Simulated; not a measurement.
Run report: C₂H₈OSi, geometry relaxation

The run: geometry relaxation of C₂H₈OSi. Method and program: RKS PBE0-D4/def2-SVP.

The input holds or restrains some coordinates. Figures and captions count atoms from 1; the log counts them from 0 in places.

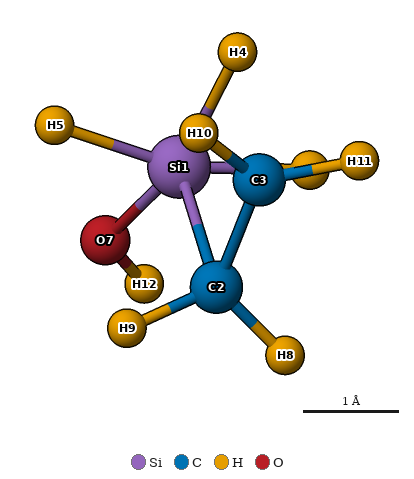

**Figure 1.** The starting structure (ball-and-stick view, seen at an oblique angle; atoms are numbered from 1 in the order of the input). Bond lengths as drawn: C–C 1.39 Å, C–H 1.07 to 1.08 Å, C–Si 2.05 Å, H–O 0.95 Å, H–Si 1.46 to 1.70 Å and O–Si 1.65 Å.

**Results in brief**

```csv
quantity,value
outcome,converged under the restraints of the input
total energy,−12113.5157 eV
mean-field energy,−12113.3314 eV
dispersion energy,−0.1843 eV
SCF solution under orbital rotations,stable
"largest force (length of the vector) at the end, held atoms and coordinates included",2.020 eV/Å
dipole moment,2.38 D
hardware,"4 threads of Arm Neoverse V1, 23 GiB of memory available, shared host"
wall time,11 s (CPU time 37 s)
peak memory,0.21 GiB
```

**Input**
```yaml
crystal:
  periodic: [false, false, false]
  atoms:
    - {symbol: Si, position_ang: [0.241400, 0.914300, -0.226000]}
    - {symbol: C, position_ang: [0.129100, -1.119000, 0.025500]}
    - {symbol: C, position_ang: [-1.156400, -0.893300, 0.512100]}
    - {symbol: H, position_ang: [-1.334800, 0.922300, 0.411900]}
    - {symbol: H, position_ang: [-0.418600, 0.950800, -1.528800]}
    - {symbol: H, position_ang: [0.639900, 1.180400, 1.166000]}
    - {symbol: O, position_ang: [1.634100, 1.360400, -0.993800]}
    - {symbol: H, position_ang: [0.901700, -1.397500, 0.719300]}
    - {symbol: H, position_ang: [0.244700, -1.550400, -0.951500]}
    - {symbol: H, position_ang: [-2.009400, -1.041900, -0.125300]}
    - {symbol: H, position_ang: [-1.342600, -0.887900, 1.571300]}
    - {symbol: H, position_ang: [2.471000, 1.561700, -0.580800]}
basis:
  gaussian: {orbitals: def2-SVP}
hamiltonian: {xc: pbe0, dispersion: d4}
relax: {f_tol: 0.04, max_steps: 150, escape_saddle: false, constraints: [{distance: [0, 3]}, {distance: [0, 1]}, {distance: [2, 3]}]}
```

Launched with:
```bash
dft run in.yaml --threads 4 --pin off --events-out ev --progress --plain --max-ram 9574MiB
```

**The program's output**
```
Functional definition: PBE0
  name "PBE0"
  cite "Adamo & Barone, J. Chem. Phys. 110, 6158 (1999) doi:10.1063/1.478522"
  cite "Perdew, Burke & Ernzerhof, Phys. Rev. Lett. 77, 3865 (1996) doi:10.1103/PhysRevLett.77.3865"
  parent pbe
  parameter a = 0.25
  parameter kappa = 0.804
  parameter beta = 0.06672455060314922
  exchange = (1 - a)*pbe_x(kappa = kappa, mu = beta*pi^2/3) + a*exact_x
  correlation = pbe_c(beta = beta)
1079 factors; integrals over basis functions are off by at most 4.4e-4 eV
mean field evaluation 1: about -12104.9244 eV, gradient 6.2e1 eV
mean field evaluation 2: about -12095.7705 eV, gradient 8.9e1 eV
mean field evaluation 4: about -12112.9718 eV, gradient 5.2e0 eV
mean field evaluation 8: about -12113.0488 eV, gradient 5.7e-2 eV
mean field -12113.04879106 eV, -445.1463325521 hartree, gradient 2.8e-5 eV, S^2 0.000000; 0 other end points of the search recorded, 0 dependent functions left out
the calculation of the forces begins
reference -12113.04881901 eV, -445.1463335794 hartree; 21, 21 occupied and 79, 79 virtual orbitals, 1079 factors
relax step   1: F+E_penalty+E_count = -12113.23518201 eV  Δ(F+E_penalty+E_count) = +0.000e0 eV  max|allowed force component| = 9.600e-1 eV/Å  Δτ_max = 0.0000 Å  (25 SCF iters, accepted)
  distance Si 0 - H 3 held at 1.700408 Å   reaction = -9.3652e-2 eV/Å
  distance Si 0 - C 1 held at 2.051870 Å   reaction = +9.5103e-1 eV/Å
  distance C 2 - H 3 held at 1.827093 Å   reaction = +1.2042e0 eV/Å
these checks for a lower state are left out or cut short: starts, cluster_reference, orbital_swaps, neighbouring_geometries, increment
1079 factors; integrals over basis functions are off by at most 5.4e-4 eV
mean field evaluation 16: about -12113.0395 eV, gradient 8.4e0 eV
mean field -12113.24445373 eV, -445.1535230227 hartree, gradient 1.6e-5 eV, S^2 0.000000; 0 other end points of the search recorded, 0 dependent functions left out
the calculation of the forces begins
reference -12113.24448185 eV, -445.1535240558 hartree; 21, 21 occupied and 79, 79 virtual orbitals, 1079 factors
relax step   2: F+E_penalty+E_count = -12113.42915512 eV  Δ(F+E_penalty+E_count) = -1.940e-1 eV  max|allowed force component| = 5.196e-1 eV/Å  Δτ_max = 0.1261 Å  (28 SCF iters, accepted)
  distance Si 0 - H 3 held at 1.700408 Å   reaction = -3.4535e-1 eV/Å
  distance Si 0 - C 1 held at 2.051870 Å   reaction = +7.1681e-1 eV/Å
  distance C 2 - H 3 held at 1.827093 Å   reaction = +1.4086e0 eV/Å
these checks for a lower state are left out or cut short: starts, cluster_reference, orbital_swaps, neighbouring_geometries, increment
1079 factors; integrals over basis functions are off by at most 5.5e-4 eV
mean field -12113.28926642 eV, -445.1551698587 hartree, gradient 1.8e-5 eV, S^2 0.000000; 0 other end points of the search recorded, 0 dependent functions left out
the calculation of the forces begins
reference -12113.28929463 eV, -445.1551708954 hartree; 21, 21 occupied and 79, 79 virtual orbitals, 1079 factors
relax step   3: F+E_penalty+E_count = -12113.47312091 eV  Δ(F+E_penalty+E_count) = -4.397e-2 eV  max|allowed force component| = 5.152e-1 eV/Å  Δτ_max = 0.0838 Å  (28 SCF iters, accepted)
  distance Si 0 - H 3 held at 1.700408 Å   reaction = -5.9730e-1 eV/Å
  distance Si 0 - C 1 held at 2.051870 Å   reaction = +7.5244e-1 eV/Å
  distance C 2 - H 3 held at 1.827093 Å   reaction = +1.4832e0 eV/Å
these checks for a lower state are left out or cut short: starts, cluster_reference, orbital_swaps, neighbouring_geometries, increment
1079 factors; integrals over basis functions are off by at most 4.7e-4 eV
mean field evaluation 32: about -12113.2954 eV, gradient 1.8e-1 eV
mean field -12113.29576145 eV, -445.1554085466 hartree, gradient 1.5e-5 eV, S^2 0.000000; 0 other end points of the search recorded, 0 dependent functions left out
the calculation of the forces begins
reference -12113.29578939 eV, -445.1554095733 hartree; 21, 21 occupied and 79, 79 virtual orbitals, 1079 factors
relax step   4: F+E_penalty+E_count = -12113.47947848 eV  Δ(F+E_penalty+E_count) = -6.358e-3 eV  max|allowed force component| = 3.301e-1 eV/Å  Δτ_max = 0.1676 Å  (29 SCF iters, accepted)
  distance Si 0 - H 3 held at 1.700408 Å   reaction = -9.5949e-1 eV/Å
  distance Si 0 - C 1 held at 2.051870 Å   reaction = +1.1701e0 eV/Å
  distance C 2 - H 3 held at 1.827093 Å   reaction = +2.2532e0 eV/Å
these checks for a lower state are left out or cut short: starts, cluster_reference, orbital_swaps, neighbouring_geometries, increment
1079 factors; integrals over basis functions are off by at most 5.2e-4 eV
mean field -12113.32677826 eV, -445.1565483932 hartree, gradient 5.6e-5 eV, S^2 0.000000; 0 other end points of the search recorded, 0 dependent functions left out
the calculation of the forces begins
reference -12113.32680633 eV, -445.1565494249 hartree; 21, 21 occupied and 79, 79 virtual orbitals, 1079 factors
relax step   5: F+E_penalty+E_count = -12113.51079927 eV  Δ(F+E_penalty+E_count) = -3.132e-2 eV  max|allowed force component| = 1.097e-1 eV/Å  Δτ_max = 0.0606 Å  (26 SCF iters, accepted)
  distance Si 0 - H 3 held at 1.700408 Å   reaction = -8.4005e-1 eV/Å
  distance Si 0 - C 1 held at 2.051870 Å   reaction = +1.0406e0 eV/Å
  distance C 2 - H 3 held at 1.827093 Å   reaction = +1.9055e0 eV/Å
these checks for a lower state are left out or cut short: starts, cluster_reference, orbital_swaps, neighbouring_geometries, increment
1079 factors; integrals over basis functions are off by at most 5.2e-4 eV
mean field -12113.32989276 eV, -445.1566628489 hartree, gradient 5.0e-5 eV, S^2 0.000000; 0 other end points of the search recorded, 0 dependent functions left out
the calculation of the forces begins
reference -12113.32992075 eV, -445.1566638777 hartree; 21, 21 occupied and 79, 79 virtual orbitals, 1079 factors
relax step   6: F+E_penalty+E_count = -12113.51417714 eV  Δ(F+E_penalty+E_count) = -3.378e-3 eV  max|allowed force component| = 9.954e-2 eV/Å  Δτ_max = 0.0548 Å  (25 SCF iters, accepted)
  distance Si 0 - H 3 held at 1.700408 Å   reaction = -7.5243e-1 eV/Å
  distance Si 0 - C 1 held at 2.051870 Å   reaction = +1.0165e0 eV/Å
  distance C 2 - H 3 held at 1.827093 Å   reaction = +1.8538e0 eV/Å
these checks for a lower state are left out or cut short: starts, cluster_reference, orbital_swaps, neighbouring_geometries, increment
1079 factors; integrals over basis functions are off by at most 5.0e-4 eV
mean field -12113.33141546 eV, -445.1567188073 hartree, gradient 5.2e-5 eV, S^2 0.000000; 0 other end points of the search recorded, 0 dependent functions left out
the calculation of the forces begins
reference -12113.33144348 eV, -445.1567198368 hartree; 21, 21 occupied and 79, 79 virtual orbitals, 1079 factors
relax step   7: F+E_penalty+E_count = -12113.51567324 eV  Δ(F+E_penalty+E_count) = -1.496e-3 eV  max|allowed force component| = 3.160e-2 eV/Å  Δτ_max = 0.0358 Å  (25 SCF iters, accepted)
  distance Si 0 - H 3 held at 1.700408 Å   reaction = -8.2206e-1 eV/Å
  distance Si 0 - C 1 held at 2.051870 Å   reaction = +1.0365e0 eV/Å
  distance C 2 - H 3 held at 1.827093 Å   reaction = +1.8867e0 eV/Å
1079 factors; integrals over basis functions are off by at most 5.0e-4 eV
mean field evaluation 64: about -12113.3314 eV, gradient 7.0e-4 eV
```

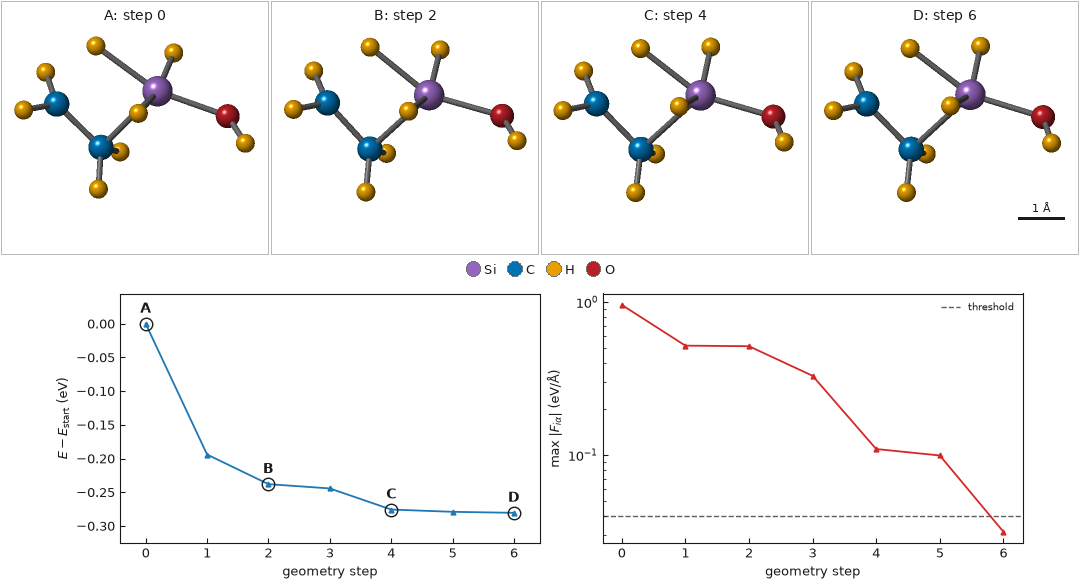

**Figure 2.** Frames of the restrained relaxation (ball-and-stick view, seen at a tilt) above the curves, on which the letters mark them (the first geometry is step 0 here and step 1 in the log).

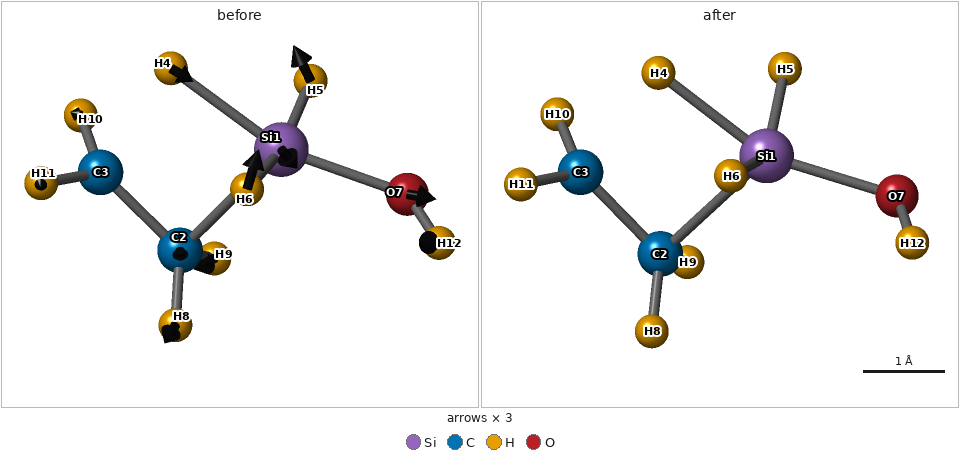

**Figure 3.** Before (left) and after (right) the restrained relaxation, at one scale (ball-and-stick view, seen at a tilt). The black arrows give the displacements, magnified 3 times. After 6 geometry steps the energy has fallen by 0.280 eV. The largest force component left free by the constraints goes from 0.96 to 0.032 eV/Å. The largest moves after the best rigid fit, 0.17 Å, are those of H5 and H6. By element the largest moves are H 0.17 Å, Si 0.13 Å, O 0.12 Å, C 0.06 Å. Among the contacts that change: C2–C3 1.393 → 1.437 Å, Si1–O7 1.652 → 1.689 Å, Si1–H6 1.472 → 1.501 Å, Si1–H5 1.461 → 1.489 Å. Among the angles that change: H5–Si1–H6 163.9° → 142.9°, Si1–O7–H12 126.5° → 114.2°, H4–Si1–H6 84.0° → 75.3°. (Atoms are counted from 1 in the order of the input.)

```
mean field -12113.33141546 eV, -445.1567188073 hartree, gradient 5.2e-5 eV, S^2 0.000000; 1 other end points of the search recorded, 0 dependent functions left out
the calculation of the forces begins
reference -12113.33144348 eV, -445.1567198368 hartree; 21, 21 occupied and 79, 79 virtual orbitals, 1079 factors
Total energy: -12113.51570126 eV, -445.1634911853 hartree
Atom 0 at     0.321335     0.849971    -0.307085 Å, force     0.662442    -1.043735    -0.185240 eV/Å
Atom 1 at     0.153123    -1.171885    -0.000532 Å, force     0.108954     1.038138    -0.169266 eV/Å
Atom 2 at    -1.152957    -0.881909     0.525103 Å, force    -0.115194     1.871399    -0.146889 eV/Å
Atom 3 at    -1.233912     0.937192     0.374815 Å, force    -0.667448    -1.842076     0.489786 eV/Å
Atom 4 at    -0.562617     1.033287    -1.491411 Å, force     0.002042    -0.005344     0.000905 eV/Å
Atom 5 at     0.548409     1.315453     1.101698 Å, force    -0.004688    -0.008822     0.002685 eV/Å
Atom 6 at     1.730994     1.424635    -1.038756 Å, force     0.012220    -0.009122     0.007374 eV/Å
Atom 7 at     0.913378    -1.508922     0.711333 Å, force     0.009869     0.001215     0.000238 eV/Å
Atom 8 at     0.201946    -1.682587    -0.967366 Å, force     0.003145    -0.008220    -0.007551 eV/Å
Atom 9 at    -2.042736    -1.045727    -0.090253 Å, force    -0.004538     0.000247     0.007694 eV/Å
Atom 10 at    -1.325086    -0.876605     1.605386 Å, force    -0.008366     0.004370     0.005742 eV/Å
Atom 11 at     2.448221     1.606997    -0.423031 Å, force     0.001563     0.001950    -0.005477 eV/Å
Dipole moment:    -0.087380    -0.316868     0.371285 e Å
```

**Trajectory as extended XYZ (Å, eV, eV/Å), 7 frames, from step=1 to step=7**
```
12
Properties=species:S:1:pos:R:3:forces:R:3 step=1 energy=-12113.23518
Si    0.2414    0.9143   -0.2260   -0.0282  -1.4674   0.0887
C     0.1291   -1.1190    0.0255    0.4515   0.3803  -0.2064
C    -1.1564   -0.8933    0.5121   -0.1801   1.5005  -0.0184
H    -1.3348    0.9223    0.4119   -0.0130  -0.8907   0.1455
H    -0.4186    0.9508   -1.5288   -0.8869   0.0518  -0.2958
H     0.6399    1.1804    1.1660   -0.1558   0.2524   0.5730
O     1.6341    1.3604   -0.9938    0.9600   0.5859  -0.8335
H     0.9017   -1.3975    0.7193    0.4828  -0.1741   0.4763
H     0.2447   -1.5504   -0.9515    0.0494  -0.2832  -0.6686
H    -2.0094   -1.0419   -0.1253   -0.6076  -0.0404  -0.3612
H    -1.3426   -0.8879    1.5713   -0.2007   0.0400   0.6646
H     2.4710    1.5617   -0.5808    0.1286   0.0447   0.4359
12
Properties=species:S:1:pos:R:3:forces:R:3 step=2 energy=-12113.42915
Si    0.2685    0.8452   -0.2710    0.5255  -0.7192   0.0981
C     0.1449   -1.1842    0.0052    0.1770   0.7034  -0.1318
C    -1.1350   -0.8682    0.5128   -0.5425   1.4145   0.0294
H    -1.2880    0.9493    0.4058   -0.0598  -1.3336   0.0909
H    -0.5207    0.9006   -1.5339   -0.0436   0.0951   0.0392
H     0.5670    1.1617    1.1621    0.0429   0.1340   0.0777
O     1.6739    1.4219   -0.9798    0.2864   0.2514  -0.5196
H     0.9259   -1.4764    0.7060    0.0835  -0.0616   0.1231
H     0.2239   -1.6463   -0.9783   -0.0448  -0.0801  -0.1241
H    -2.0236   -0.9642   -0.1130   -0.0910  -0.1687  -0.0048
H    -1.3120   -0.8007    1.5876   -0.0377  -0.1297   0.0817
H     2.4753    1.6612   -0.5035   -0.2959  -0.1056   0.2402
12
Properties=species:S:1:pos:R:3:forces:R:3 step=3 energy=-12113.47312
Si    0.3118    0.8376   -0.2799    0.6522  -0.6577  -0.0775
C     0.1301   -1.1856    0.0096    0.3854   0.8270  -0.2619
C    -1.1596   -0.8586    0.5148   -0.5908   1.2740   0.1326
H    -1.2527    0.9608    0.3748   -0.3579  -1.6249   0.3225
H    -0.5263    0.9400   -1.5184    0.0970   0.0433   0.1434
H     0.6071    1.2119    1.1523   -0.1207  -0.0173  -0.0964
O     1.7048    1.4556   -1.0028    0.1003   0.0714  -0.3093
H     0.9004   -1.5008    0.7227   -0.0714  -0.0194  -0.0347
H     0.1970   -1.6692   -0.9722   -0.0316  -0.0028   0.0984
H    -2.0542   -1.0409   -0.0990    0.1669   0.1557   0.0630
H    -1.3455   -0.8589    1.5979    0.0601   0.0795  -0.1483
H     2.4872    1.7079   -0.4999   -0.2895  -0.1289   0.1681
12
Properties=species:S:1:pos:R:3:forces:R:3 step=4 energy=-12113.47948
Si    0.3591    0.8365   -0.3064    0.5663  -1.2165  -0.2848
C     0.1532   -1.1819   -0.0004   -0.0630   1.1475  -0.0530
C    -1.1702   -0.9241    0.5302    0.0060   2.5707  -0.2664
H    -1.1968    0.8964    0.3769   -0.9900  -1.8811   0.5816
H    -0.5359    1.0694   -1.4544   -0.2381  -0.0425  -0.1907
H     0.5168    1.3359    1.0849    0.1025   0.0122   0.2193
O     1.7402    1.4478   -1.0534    0.1353  -0.0529   0.0443
H     0.9008   -1.5145    0.7259    0.0528  -0.1377  -0.0592
H     0.1877   -1.6997   -0.9628    0.1190  -0.0833  -0.0104
H    -2.0691   -1.0390   -0.0921    0.1964  -0.1423   0.0874
H    -1.3540   -0.8783    1.6106    0.0577  -0.1683  -0.0920
H     2.4684    1.6514   -0.4591    0.0550  -0.0057   0.0237
12
Properties=species:S:1:pos:R:3:forces:R:3 step=5 energy=-12113.51080
Si    0.3329    0.8438   -0.3051    0.6949  -1.0493  -0.1050
C     0.1514   -1.1769    0.0016   -0.0033   1.0525  -0.1110
C    -1.1571   -0.8811    0.5274   -0.1823   1.8648  -0.1921
H    -1.2267    0.9375    0.3659   -0.7040  -1.8738   0.5247
H    -0.5468    1.0249   -1.4892   -0.0383  -0.0074  -0.0356
H     0.5392    1.2863    1.1117    0.0486   0.0373   0.0128
O     1.7302    1.4439   -1.0338    0.0395   0.0040  -0.0947
H     0.9030   -1.5204    0.7200    0.0194  -0.0054  -0.0326
H     0.1920   -1.6927   -0.9630    0.0310  -0.0100  -0.0022
H    -2.0519   -1.0366   -0.0884    0.1057  -0.0131   0.0438
H    -1.3361   -0.8841    1.6094    0.0384   0.0367  -0.0826
H     2.4702    1.6552   -0.4566   -0.0496  -0.0363   0.0744
12
Properties=species:S:1:pos:R:3:forces:R:3 step=6 energy=-12113.51418
Si    0.3249    0.8471   -0.3071    0.5189  -1.0401  -0.2519
C     0.1520   -1.1736    0.0045    0.0978   1.0048  -0.1888
C    -1.1567   -0.8813    0.5209   -0.0397   1.8635  -0.0998
H    -1.2251    0.9395    0.3861   -0.6486  -1.7949   0.4526
H    -0.5686    1.0250   -1.4930    0.0754  -0.0158   0.0776
H     0.5737    1.2907    1.1068   -0.0156   0.0060  -0.0250
O     1.7280    1.4250   -1.0483    0.0087   0.0169   0.0503
H     0.9110   -1.5042    0.7200    0.0053  -0.0101   0.0144
H     0.2081   -1.6868   -0.9606   -0.0054  -0.0094  -0.0086
H    -2.0413   -1.0369   -0.1028   -0.0235   0.0033  -0.0114
H    -1.3395   -0.8730    1.5991   -0.0013  -0.0184   0.0165
H     2.4337    1.6284   -0.4256    0.0281  -0.0059  -0.0259
12
Properties=species:S:1:pos:R:3:forces:R:3 step=7 energy=-12113.51567
Si    0.3213    0.8500   -0.3071    0.6624  -1.0437  -0.1852
C     0.1531   -1.1719   -0.0005    0.1090   1.0381  -0.1693
C    -1.1530   -0.8819    0.5251   -0.1152   1.8714  -0.1469
H    -1.2339    0.9372    0.3748   -0.6674  -1.8421   0.4898
H    -0.5626    1.0333   -1.4914    0.0020  -0.0053   0.0009
H     0.5484    1.3155    1.1017   -0.0047  -0.0088   0.0027
O     1.7310    1.4246   -1.0388    0.0122  -0.0091   0.0074
H     0.9134   -1.5089    0.7113    0.0099   0.0012   0.0002
H     0.2019   -1.6826   -0.9674    0.0031  -0.0082  -0.0076
H    -2.0427   -1.0457   -0.0903   -0.0045   0.0002   0.0077
H    -1.3251   -0.8766    1.6054   -0.0084   0.0044   0.0057
H     2.4482    1.6070   -0.4230    0.0016   0.0019  -0.0055
```

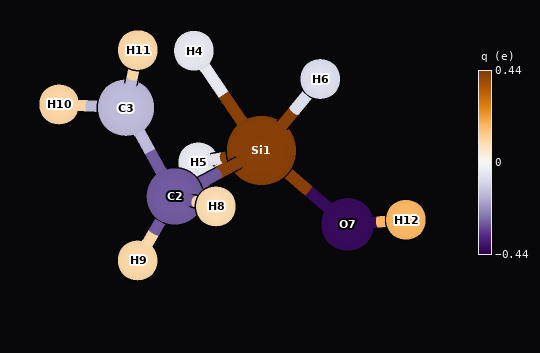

**Figure 4.** Mulliken charges, as the colour of each atom (ball-and-stick view, seen at a tilt; atoms are numbered from 1 in the order of the input). By element: Si +0.42, C −0.29 to −0.14, H −0.07 to +0.17 and O −0.42 e.
